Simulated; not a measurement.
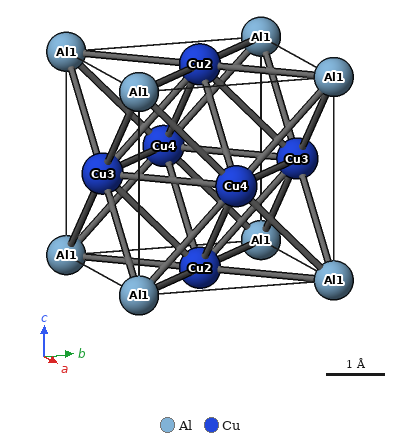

**Figure 1.** The structure as given in the input (ball-and-stick view of the cell of the calculation, seen slightly off an axis; atoms are numbered from 1 in the order of the input). Near neighbours in the crystal (not all of them lie inside the picture): Al has 12 Cu at 2.57 Å; Cu has 4 Al at 2.57 Å and 8 Cu at 2.57 Å.

**Single-point calculation of AlCu3**

System: AlCu3 (Pm-3m, 4 atoms in the cell).
Method: DFT LDA, scalar-relativistic, plane waves, PAW, PAW set soft_1, no spin polarisation.

The structure derives from a Materials Project entry. Figures and captions count atoms from 1; the log counts them from 0 in places.

Input:
```yaml
crystal:
  lattice:
    - [3.63737667, 0.0, 0.0]
    - [0.0, 3.63737667, 0.0]
    - [0.0, 0.0, 3.63737667]
  atoms:
    - { symbol: Al, position: [0.0, 0.0, 0.0] }
    - { symbol: Cu, position: [0.5, 0.5, 0.0] }
    - { symbol: Cu, position: [0.5, 0.0, 0.5] }
    - { symbol: Cu, position: [0.0, 0.5, 0.5] }
basis:
  ecutwfc: 520.0
kpoints:
  mp_grid: { grid: [6, 6, 6] }
hamiltonian:
  xc: lda
  pseudopotentials: { kind: paw, paw: { folder: soft_1 } }
scf:
  occupations: { method: gaussian, width: 0.1 }
output:
  forces: true
  stress: true
  eigenvalues: true
```

Launch command:
```bash
dft run input.yaml --threads 4 --pin off --max-ram 8192MiB --backend cpu --events-out ev --progress --plain --runs-dir out
```

Log:
```
Warning: [file] the record states the generating functional pbe (its physics header spells it `PBE`), which answers neither for hamiltonian.xc's functional nor for the lda family's — results may be inconsistent (PPs are generated against a specific XC)
Warning: [file] the record states the generating functional pbe (its physics header spells it `PBE`), which answers neither for hamiltonian.xc's functional nor for the lda family's — results may be inconsistent (PPs are generated against a specific XC)
Engine: dft, x86_64-unknown-linux-gnu
Pseudopotentials: kind: paw
Pseudopotential: Al, paw, valence charge 3, recommended cutoff 420 eV (normal), [file]
Pseudopotential: Cu, paw, valence charge 19, recommended cutoff 420 eV (normal), [file]
Functional definition: SPW92
  exchange = slater_x
  correlation = pw_c
Crystal: 4 atoms, lattice volume = 48.124 Å³
Basis set: ecut = 520 eV, 1309 PW (Γ)
Bands: 36, of which v1, the nominal top of the filled ones, is band 30 counted from 1 (29 counted from 0)
Symmetry: 48 space group operations
Space group: Pm-3m (ITA 221), of the structure as read, at distance tolerance 3.6e-5 Å
k-points: 20 of 216
Non-local potential: Al, projectors of the file, l = 0: 2, l = 1: 2, l = 2: 1
Non-local potential: Cu, projectors of the file, l = 0: 3, l = 1: 2, l = 2: 3, l = 3: 1
PAW form: soft (Blöchl's): semilocal exchange-correlation on the pseudo side does not see the compensation charge
PAW frozen core: Al, regenerated for the run's functional, and the local potential with it (the file was generated under x = pbe(κ = 0.804, μ = 0.2195149727645171), c = pbe(β = 0.06672455060314922))
PAW frozen core: Cu, regenerated for the run's functional, and the local potential with it (the file was generated under x = pbe(κ = 0.804, μ = 0.2195149727645171), c = pbe(β = 0.06672455060314922))
PAW one-centre angular grid: Al, 110 points (default); XC on 64 Gauss nodes
PAW one-centre angular grid: Cu, 590 points (default); XC on 64 Gauss nodes
Initial density: superposition of atomic densities (chi_scale 0.1, normalization cell, long waves kept (reshape's long-wave potential 0.00 eV rms))
Initial wavefunctions: pseudopotential atomic-orbital guess
Functional: x = slater, c = lda
SCF iter   1: F=—  HF=-20186.125863 eV  |F-HF|=—  |Δ(HF+E_count)|=         —  Δρ=3.31e-1  dr2=3.36e1  ethr=3.10e-3  ⟨swp⟩=5.3  Hψ=2549  notcnv=0  defer=2
preconditioner: auto → Resta (q_TF=auto, 2.830 Å⁻¹)  ε∞=18.5  [insulator: Δε(μ)=0.152 eV  Ē_g=7.676 eV  σ=0.100 eV  W_gap=0.60  n_scr=18 (ndim 8)  ℏωp=32.1 eV  f_vac=0.000  D(μ)=1.42/eV (n_scr^D=6)  ε∞_Penn≈18.5]
SCF iter   2: F=—  HF=-20181.699067 eV  |F-HF|=—  |Δ(HF+E_count)|=    4.43e0  Δρ=8.06e-2  dr2=2.74e0  ethr=3.10e-3  ⟨swp⟩=2.3  Hψ=1583  notcnv=0  defer=23
SCF iter   3: F=—  HF=-20180.987589 eV  |F-HF|=—  |Δ(HF+E_count)|=   7.11e-1  Δρ=4.82e-2  dr2=1.02e0  ethr=3.10e-3  ⟨swp⟩=2.0  Hψ=951  notcnv=0  defer=25
SCF iter   4: F=—  HF=-20180.808716 eV  |F-HF|=—  |Δ(HF+E_count)|=   1.79e-1  Δρ=9.35e-3  dr2=4.83e-2  ethr=1.69e-3  ⟨swp⟩=2.2  Hψ=1089  notcnv=0  defer=25
SCF iter   5: F=—  HF=-20180.833030 eV  |F-HF|=—  |Δ(HF+E_count)|=   2.43e-2  Δρ=1.79e-3  dr2=8.51e-4  ethr=8.05e-5  ⟨swp⟩=2.0  Hψ=1311  notcnv=0  defer=25
SCF iter   6: F=—  HF=-20180.834766 eV  |F-HF|=—  |Δ(HF+E_count)|=   1.74e-3  Δρ=5.13e-4  dr2=1.69e-4  ethr=1.42e-6  ⟨swp⟩=2.0  Hψ=1311  notcnv=0  defer=5
automatic band count: iteration 6 solves 35 bands in place of 36: the levels show a gap, and the empty bands left out lie too high to hold charge; the band table lists the bands solved (type scf.n_extra_bands for more)
SCF iter   7: F=—  HF=-20180.834775 eV  |F-HF|=—  |Δ(HF+E_count)|=   9.29e-6  Δρ=1.08e-4  dr2=1.29e-5  ethr=2.82e-7  ⟨swp⟩=2.0  Hψ=1300  notcnv=0  defer=5
SCF iter   8: F=—  HF=-20180.834770 eV  |F-HF|=—  |Δ(HF+E_count)|=   4.93e-6  Δρ=3.21e-5  dr2=6.25e-7  ethr=2.15e-8  ⟨swp⟩=2.0  Hψ=1038  notcnv=0  defer=5
SCF iter   9: F=-20180.834770 eV  HF=-20180.834770 eV  |F-HF|=5.94e-9  |Δ(HF+E_count)|=   2.63e-7  Δρ=5.32e-6  dr2=1.17e-8  ethr=1.67e-10  ⟨swp⟩=6.1  Hψ=3083  notcnv=0
SCF 1 converged in 9 iterations: F = -20180.834770 eV  dr2 = 1.17e-8
  greatest PAW one-centre occupation: 1.000 electrons in one spin orbital (limit 2), on the Cu atom at site 3 (counted from 0), in its partial waves of l = 0
```

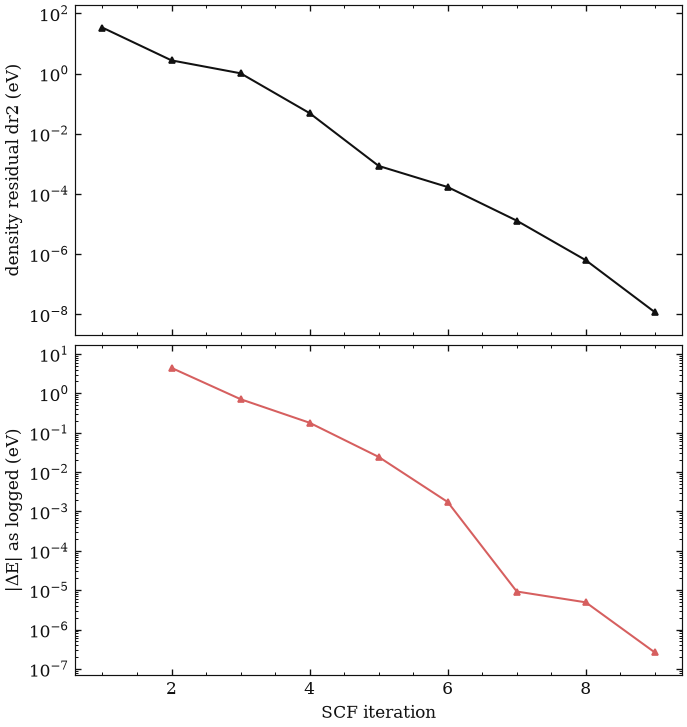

**Figure 2.** Convergence of the self-consistent field: density residual dr2 and size of the energy change against the SCF iteration. The residual falls at every step.

```
SCF converged after 9 iterations
Free energy (F): -20180.834770 eV
Harris-Foulkes:  -20180.834770 eV  (|F-HF|=5.94e-9)
Internal energy: -20180.829774 eV  (E = F + TS)
E sigma→0 (E₀):  -20180.832272 eV
Entropy (-TS):   -0.004997 eV (-1.249 meV/atom)
Fermi energy:    14.920778 eV
--- Per-component energies (eV) ---
  E_band       = -1183.401908
  E_kinetic    = 814.623729
  E_local      = -15306.313850  (includes V_loc(G=0)·N_el)
  E_nonlocal   = 2684.134556
  E_hartree    = 6574.387953
  E_xc         = -246.711682
  E_vxc        = -300.852196  (∫ρ·V_xc dr)
  E_paw        = -5677.692609  (= ΣΔE_a)
  E_vpaw       = -2223.777925  (= ΣTr[D̂ρ^β])
  E_aug_tail   = 0.000892  (compensation charges beyond the density's cutoff)
  E_ewald      = -9024.663461
  E_core_change = 1.404699  (= ΣΔE_core)
  E_smearing   = -0.004997  (= −TS)
  E_closure    = -0.000000  (closes the sum)
  Σ components = -20180.834770   (vs F -20180.834770, Δ=0.00e0)
--- Forces (eV/Å), atoms counted from 1 ---
  atom   1  Al    -0.00000000     0.00000000    -0.00000000
  atom   2  Cu     0.00000000    -0.00000000     0.00000000
  atom   3  Cu    -0.00000000    -0.00000000     0.00000000
  atom   4  Cu     0.00000000     0.00000000     0.00000000
  max |Σ_I F_I| component: 1.50e-28 eV/Å
--- Stress (GPa, compression-positive) ---
       -6.143333       0.000000       0.000000
        0.000000      -6.143333       0.000000
        0.000000       0.000000      -6.143333
  P = ⅓ Tr σ = -6.1433 GPa (-61.433 kbar)
--- Band table (eV; the first three rows and the last of 20) ---
  k-point 0: bands = ["-97.5465", "-97.5330", "-97.5330", "-55.4042", "-55.4042", "-55.4042", "-55.3862", "-55.3862", "-55.3862", "-55.2578", "-55.2578", "-55.2578", "4.0843", "9.3526", "9.9205", "9.9205", "10.1832", "10.1832", "10.1832", "11.5906", "11.5906", "11.5906", "12.2544", "12.2544", "12.4787", "12.7200", "12.7200", "12.7200", "14.4794", "14.4794", "14.4794", "19.1587", "19.1587", "19.8219", "25.2111"]
  k-point 1: bands = ["-97.5457", "-97.5338", "-97.5330", "-55.4025", "-55.4025", "-55.4023", "-55.3868", "-55.3868", "-55.3863", "-55.2599", "-55.2587", "-55.2587", "4.4057", "9.4016", "9.7859", "10.0894", "10.2295", "10.2295", "10.2447", "11.4983", "11.4983", "11.5278", "12.1230", "12.2549", "12.3681", "12.3681", "12.3890", "12.7202", "13.1252", "15.1883", "15.1883", "19.2289", "19.6656", "21.5144", "23.5413"]
  k-point 2: bands = ["-97.5436", "-97.5358", "-97.5330", "-55.3986", "-55.3986", "-55.3982", "-55.3888", "-55.3888", "-55.3866", "-55.2644", "-55.2607", "-55.2607", "5.3433", "8.5670", "9.8802", "10.3431", "10.3431", "10.3910", "10.5054", "11.3006", "11.3006", "11.3788", "11.6243", "11.9363", "11.9363", "12.0345", "12.0990", "12.2932", "12.7206", "16.6830", "16.6830", "19.4325", "20.0865", "20.9233", "20.9233"]
  k-point 19: bands = ["-97.5375", "-97.5375", "-97.5375", "-55.4204", "-55.4204", "-55.4204", "-55.3623", "-55.3623", "-55.3623", "-55.3244", "-55.2379", "-55.2379", "8.2885", "9.6164", "9.6164", "9.6164", "11.1014", "11.1014", "11.1014", "11.7099", "11.7099", "11.7099", "11.8040", "11.8040", "11.8458", "11.8458", "11.8458", "12.5464", "12.5464", "12.5464", "13.3450", "16.0751", "16.5032", "16.5032", "16.5032"]
```

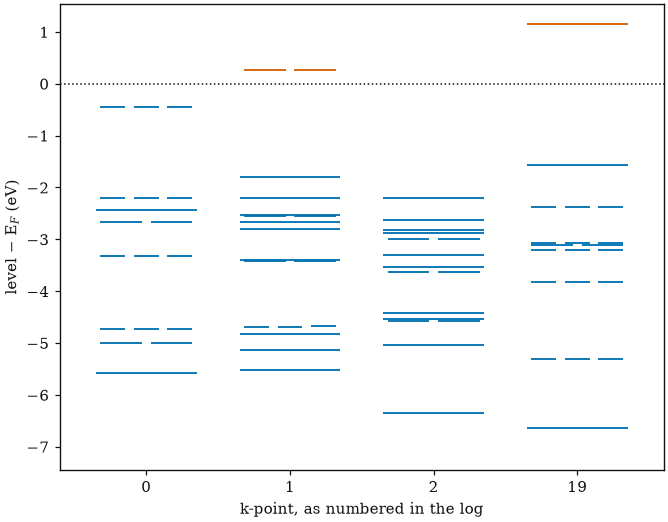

**Figure 3.** Kohn–Sham levels near the Fermi level (dotted) at the few k-points that the log prints; levels within 0.02 eV of each other stand side by side. The system is metallic on the full mesh.

Key numbers:

| quantity | value |
| --- | --- |
| outcome | converged |
| space group (tolerance 0.01 Å) | Pm-3m (221) |
| electrons treated | 60 |
| free energy | −20180.8348 eV |
| Fermi energy | 14.921 eV |
| gap on the k-point mesh | none (metallic) |
| pressure | −6.14 GPa |
| largest force (length of the vector) | under 0.001 eV/Å |
| hardware | 4 threads of AMD EPYC (Zen 3), 64 GiB of memory available, shared host |
| wall time | 1.1 s (CPU time 3.4 s) |
| peak memory | 0.42 GiB |

Remarks:

Warnings of the run: the PAW datasets were made with another functional. The cell is under a tension of 6.1 GPa at this level, so it is not at its equilibrium volume.
